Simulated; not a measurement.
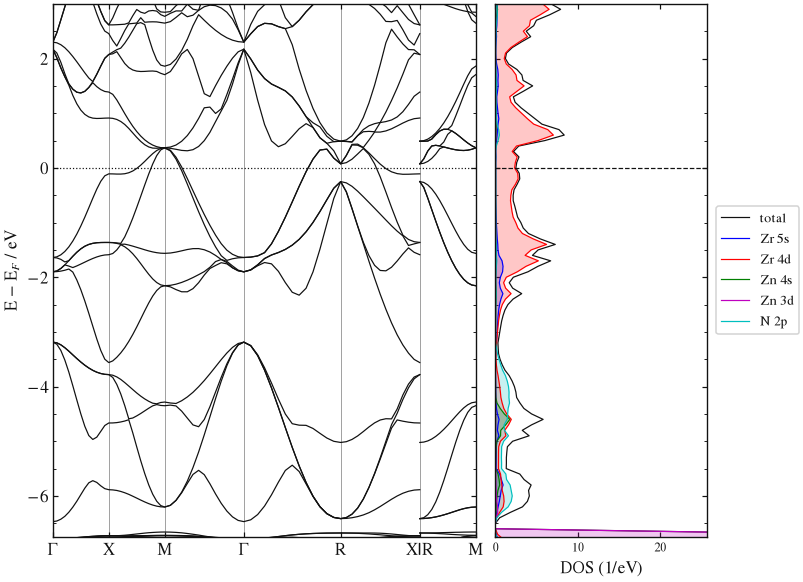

Band structure and density of states. Energies are counted from the Fermi level. The partial curves are projected on Löwdin-orthogonalised atomic shells.

System: Zr3ZnN, space group Pm-3m, 5 atoms in the cell.

```xyz
5
Lattice="4.4464 0.0000 0.0000 0.0000 4.4464 0.0000 0.0000 0.0000 4.4464" Properties=species:S:1:pos:R:3 pbc="T T T"
Zr    0.0000    2.2232    2.2232
Zr    2.2232    2.2232    0.0000
Zr    2.2232    0.0000    2.2232
Zn    0.0000    0.0000    0.0000
N     2.2232    2.2232    2.2232
```

Level of theory: DFT PBE, scalar-relativistic, plane waves, PAW, no spin polarisation, 8×8×8 k mesh, Gaussian smearing of 0.1 eV.

Is there a gap at the Fermi level?

A metal: 2 bands cross the Fermi level along this path.

What carries the states at the Fermi level?

By projected weight, the states within 0.3 eV of the Fermi level are Zr 4d almost alone.

The structure is an invented one, so it need not be a known or stable phase. The electron count is odd and the run has no spin polarisation, so a magnetic state may lie lower.

The PBE single point behind this (5 atoms in its input) needed 87 s on one thread of Intel Xeon at 2.7 GHz, with a peak memory of 0.48 GiB. Command: `dft run input.yaml --threads 1 --pin off --max-ram 2560MiB --backend cpu --events-out ev --progress --plain --runs-dir out`. The host was shared, and the program was a development build.
